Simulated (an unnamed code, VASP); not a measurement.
# GaN: VASP beside the unnamed code

Wanted: the spread between two codes on one cell, functional and k mesh. Valence electrons are named where the data sets of a main pair hold unlike numbers.

Program: the unnamed code. Level of theory: plane waves, with VASP 6.6.1 beside it; band structure at B3LYP with an exact-exchange share of 0.2 and band structure at r2SCANh with an exact-exchange share of 0.1. Results are calculated unless marked as measured.

The database entry behind the starting cell differs from later determinations by our own check (about 0.3 % short, ideal inner coordinate), so it need not match the best structure at ambient conditions.

### 1. The starting structure

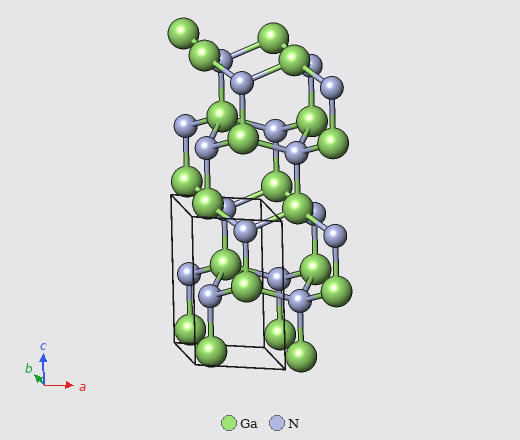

The starting structure, seen slightly off an axis (gallium green, nitrogen light blue). 2×2×2 cells are drawn. Some periodic images of atoms are drawn too.

### 2. VASP: band structure, B3LYP with an exact-exchange share of 0.2

Levels along a path test the potential and the projectors away from the mesh points.

Lines of VASP's logs that name or quote its potential files are left out.

The run reads the wave functions of an earlier VASP run, which isn't shown here.

The input, INCAR:

```
SYSTEM = GaN
PREC = Accurate
ENCUT = 520
EDIFF = 1E-06
NELM = 100
ISMEAR = 0
SIGMA = 0.02
LREAL = .FALSE.
ALGO = Normal
LHFCALC = .TRUE.
AEXX = 0.2
GGA = B3
AGGAX = 0.72
AGGAC = 0.81
ALDAC = 0.19
LASPH = .TRUE.
NBANDS = 24
PRECFOCK = Fast
HFRCUT = -1
LORBIT = 11
LWAVE = .FALSE.
LCHARG = .FALSE.
KPAR = 8
```

The input, POSCAR:

```
GaN
1.0
    3.1800000000      0.0000000000      0.0000000000
   -1.5900000000      2.7539607840      0.0000000000
    0.0000000000      0.0000000000      5.1660000000
Ga N
2 2
Direct
    0.3333333333      0.6666666667      0.0000000000
    0.6666666667      0.3333333333      0.5000000000
    0.3333333333      0.6666666667      0.3750000000
    0.6666666667      0.3333333333      0.8750000000
```

The input, KPOINTS:

```
Automatic mesh
0
Gamma
5 5 3
0 0 0
```

The input, KPOINTS_OPT:

```
Line mode
6
Line-mode
Reciprocal
  0.00000000   0.00000000   0.00000000 GAMMA
  0.50000000   0.00000000   0.00000000 M

  0.50000000   0.00000000   0.00000000 M
  0.33333333   0.33333333   0.00000000 K

  0.33333333   0.33333333   0.00000000 K
  0.00000000   0.00000000   0.00000000 GAMMA

  0.00000000   0.00000000   0.00000000 GAMMA
  0.00000000   0.00000000   0.50000000 A

  0.00000000   0.00000000   0.50000000 A
  0.50000000   0.00000000   0.50000000 L

  0.50000000   0.00000000   0.50000000 L
  0.33333333   0.33333333   0.50000000 H

  0.33333333   0.33333333   0.50000000 H
  0.00000000   0.00000000   0.50000000 A

  0.50000000   0.00000000   0.50000000 L
  0.50000000   0.00000000   0.00000000 M

  0.33333333   0.33333333   0.00000000 K
  0.33333333   0.33333333   0.50000000 H
```

PAW data sets: Ga_d and N (PBE family, release 64).

Launch:

```
mpirun -np 8 vasp_std
```

Numbers of over 12 decimals in the logs are rounded to 6 here.

Log:

```text
[banner, memory and clock lines left out]
running    8 mpi-ranks, on    1 nodes
 distrk:  each k-point on    1 cores,    8 groups
 distr:  one band on    1 cores,    1 groups

 POSCAR found type information on POSCAR GaN
 POSCAR found :  2 types and       4 ions
|                                                                             |
|           W    W    AA    RRRRR   N    N  II  N    N   GGGG   !!!           |
|           W    W   A  A   R    R  NN   N  II  NN   N  G    G  !!!           |
|           W    W  A    A  R    R  N N  N  II  N N  N  G       !!!           |
|           W WW W  AAAAAA  RRRRR   N  N N  II  N  N N  G  GGG   !            |
|           WW  WW  A    A  R   R   N   NN  II  N   NN  G    G                |
|           W    W  A    A  R    R  N    N  II  N    N   GGGG   !!!           |
|                                                                             |
|     For optimal performance we recommend to set                             |
|       NCORE = 2 up to number-of-cores-per-socket                            |
|     NCORE specifies how many cores store one orbital (NPAR=cpu/NCORE).      |
|     This setting can greatly improve the performance of VASP for DFT.       |
|     The default, NCORE=1 might be grossly inefficient on modern             |
|     multi-core architectures or massively parallel machines. Do your        |
|     Unfortunately you need to use the default for GW and RPA                |
|     calculations (for HF NCORE is supported but not extensively tested      |
|     yet).                                                                   |
|                                                                             |

|                                                                             |
|               ----> ADVICE to this user running VASP <----                  |
|                                                                             |
|     You enforced a specific xc type in the INCAR file but a different       |
|     [... a line on the potential file left out ...]
|     I HOPE YOU KNOW WHAT YOU ARE DOING!                                     |
|                                                                             |

 LDA part: xc-table for (Slater(with rela. corr.)+VWN3), standard interpolation
 found WAVECAR, reading the header
 POSCAR, INCAR and KPOINTS ok, starting setup
 FFT: planning ... GRIDC
 FFT: planning ... GRID_SOFT
 FFT: planning ... GRID
 HFRCUT set to (new)   9.321890
 reading WAVECAR
 the WAVECAR file was read successfully
 initial charge from wavefunction
 entering main loop
       N       E                     dE             d eps       ncg     rms          rms(c)
DAV:   1    -0.279553786845E+02   -0.27955E+02   -0.58756E-01   624   0.225E+01    0.104E+00
DAV:   2    -0.279325074557E+02    0.22871E-01   -0.12431E-01   592   0.454E+00    0.472E-01
DAV:   3    -0.279268177652E+02    0.56897E-02   -0.31267E-02   640   0.162E+00    0.171E-01
DAV:   4    -0.279276410898E+02   -0.82332E-03   -0.33398E-03   696   0.874E-01    0.135E-01
DAV:   5    -0.279275263311E+02    0.11476E-03   -0.51544E-04   816   0.416E-01    0.717E-02
DAV:   6    -0.279275358733E+02   -0.95422E-05   -0.20449E-04   704   0.123E-01    0.312E-02
DAV:   7    -0.279275379230E+02   -0.20497E-05   -0.14536E-05   544   0.404E-02    0.182E-02
DAV:   8    -0.279275374450E+02    0.47801E-06   -0.24468E-06   456   0.173E-02
   1 F= -.27927537E+02 E0= -.27927537E+02  d E =-.279049E-20
 Start KPOINTS_OPT (optional k-point list driver)
k-point batch [1-10\54]
       N       E                     dE             ncg
DAV:   1     0.999522435775E+03   -0.85090E+04      528
DAV:   2    -0.194502121643E+04   -0.29445E+04      496
DAV:   3    -0.231601681548E+04   -0.37100E+03      584
DAV:   4    -0.233207165322E+04   -0.16055E+02      672
DAV:   5    -0.233231462696E+04   -0.24297E+00      616
DAV:   6    -0.233232150191E+04   -0.68749E-02      736
DAV:   7    -0.233232161728E+04   -0.11538E-03      608
DAV:   8    -0.233232162087E+04   -0.35805E-05      560
DAV:   9    -0.233232162103E+04   -0.16245E-06      432
[...]
k-point batch [51-54\54]
       N       E                     dE             ncg
DAV:   1     0.899410985721E+04   -0.59092E+04      200
DAV:   2     0.781393117532E+04   -0.11802E+04      208
DAV:   3     0.767403195892E+04   -0.13990E+03      240
DAV:   4     0.766875705823E+04   -0.52749E+01      240
DAV:   5     0.766866402842E+04   -0.93030E-01      248
DAV:   6     0.766866076215E+04   -0.32663E-02      280
DAV:   7     0.766866072763E+04   -0.34519E-04      232
DAV:   8     0.766866072720E+04   -0.42894E-06      168
```

OUTCAR, selected parts (step 2):

```text
ion  position               nearest neighbor table
   1  0.333  0.667  0.000-   3 1.94   4 1.95   4 1.95   4 1.95
   2  0.667  0.333  0.500-   4 1.94   3 1.95   3 1.95   3 1.95
   3  0.333  0.667  0.375-   1 1.94   2 1.95   2 1.95   2 1.95
   4  0.667  0.333  0.875-   2 1.94   1 1.95   1 1.95   1 1.95

  LATTYP: Found a hexagonal cell.
 ALAT       =     3.1800000000
 C/A-ratio  =     1.6245283019

 Subroutine GETGRP returns: Found 12 space group operations
 (whereof  6 operations were pure point group operations)

The static configuration has the point symmetry C_3v.
 The point group associated with its full space group is C_6v.

 Found     10 irreducible k-points:

   k-points           NKPTS =     10   k-points in BZ     NKDIM =     75   number of bands    NBANDS=     24

   dimension x,y,z NGX =    24 NGY =   24 NGZ =   40
   dimension x,y,z NGXF=    48 NGYF=   48 NGZF=   80

   ENCUT  =  520.0 eV  38.22 Ry    6.18 a.u.   5.91  5.91  9.61*2*pi/ulx,y,z

   NELECT =      36.0000    total number of electrons

 k-points in reciprocal lattice and weights: Automatic mesh
   0.00000000  0.00000000  0.00000000       0.013
   0.20000000  0.00000000  0.00000000       0.080
   0.40000000  0.00000000  0.00000000       0.080
   0.20000000  0.20000000  0.00000000       0.080
   0.40000000  0.20000000  0.00000000       0.080
   0.00000000  0.00000000  0.33333333       0.027
   0.20000000  0.00000000  0.33333333       0.160
   0.40000000  0.00000000  0.33333333       0.160
   0.20000000  0.20000000  0.33333333       0.160
   0.40000000  0.20000000  0.33333333       0.160

  exchange ACFDT corr.  =         0.00000000  see jH, gK, PRB 81, 115126

 average (electrostatic) potential at core
       1 -57.3392       2 -57.3392       3 -57.3661       4 -57.3661

 E-fermi :   4.7868

 k-point     1 :       0.0000    0.0000    0.0000
  band No.  band energies     occupation
    ...
     14       3.5300      2.00000
     15       3.5300      2.00000
     16       4.6089      2.00000
     17       4.6615      2.00000
     18       4.6615      2.00000
     19       8.3293      0.00000
     20      10.7586      0.00000
     21      16.0629      0.00000
     22      16.4788      0.00000
     23      16.4788      0.00000
    ...

 k-point     2 :       0.2000    0.0000    0.0000
  band No.  band energies     occupation
    ...
     14       1.2472      2.00000
     15       2.4217      2.00000
     16       2.8101      2.00000
     17       4.1562      2.00000
     18       4.3073      2.00000
     19      10.2478      0.00000
     20      12.3356      0.00000
     21      14.4279      0.00000
     22      15.4285      0.00000
     23      17.0241      0.00000
    ...

 k-point     3 :       0.4000    0.0000    0.0000
  band No.  band energies     occupation
    ...
     14      -0.6365      2.00000
     15       0.0135      2.00000
     16       1.8688      2.00000
     17       2.7892      2.00000
     18       3.7063      2.00000
     19      11.5401      0.00000
     20      12.1528      0.00000
     21      12.8051      0.00000
     22      15.2749      0.00000
     23      17.0816      0.00000
    ...

  energy-cutoff  :      520.00
  volume of cell :       45.24
      direct lattice vectors                 reciprocal lattice vectors
     3.180000000  0.000000000  0.000000000     0.314465409  0.181556688  0.000000000
    -1.590000000  2.753960784  0.000000000     0.000000000  0.363113377  0.000000000
     0.000000000  0.000000000  5.166000000     0.000000000  0.000000000  0.193573364

 POSITION                                       TOTAL-FORCE (eV/Angst)
 -----------------------------------------------------------------------------------
     -0.00000      1.83597      0.00000        -0.000000     -0.000000     -0.147226
      1.59000      0.91799      2.58300         0.000000     -0.000000     -0.147226
     -0.00000      1.83597      1.93725         0.000000      0.000000      0.147226
      1.59000      0.91799      4.52025        -0.000000     -0.000000      0.147226
 -----------------------------------------------------------------------------------
    total drift:                               -0.000003     -0.000003      0.000051

  FREE ENERGIE OF THE ION-ELECTRON SYSTEM (eV)
  ---------------------------------------------------
  free  energy   TOTEN  =       -27.9275374450 eV

  energy  without entropy=      -27.9275374450  energy(sigma->0) =      -27.92753744

 total charge
# of ion       s       p       d       tot
------------------------------------------
    1        0.761   0.891  10.201  11.853
    2        0.761   0.891  10.201  11.853
    3        1.218   2.575   0.000   3.793
    4        1.218   2.575   0.000   3.793
--------------------------------------------------
tot          3.960   6.931  20.403  31.293

[... 3 further parts left out ...]
```

Spin-orbit coupling is off here; it would split degenerate levels.

[end of part 1 of 3]

[Lines on the potential files, build, host, timing and source positions are cut from VASP's logs without a mark.]

[Logs are printed without paths, hosts, clocks, repeated set-up lines and the standing remarks that a program may print on its own settings, such as how far it seeks lower states.]

[Hosts, paths, dates, database ids (printed as entryN), source tags and the programs' standing remarks are cut or masked in the printed files.]
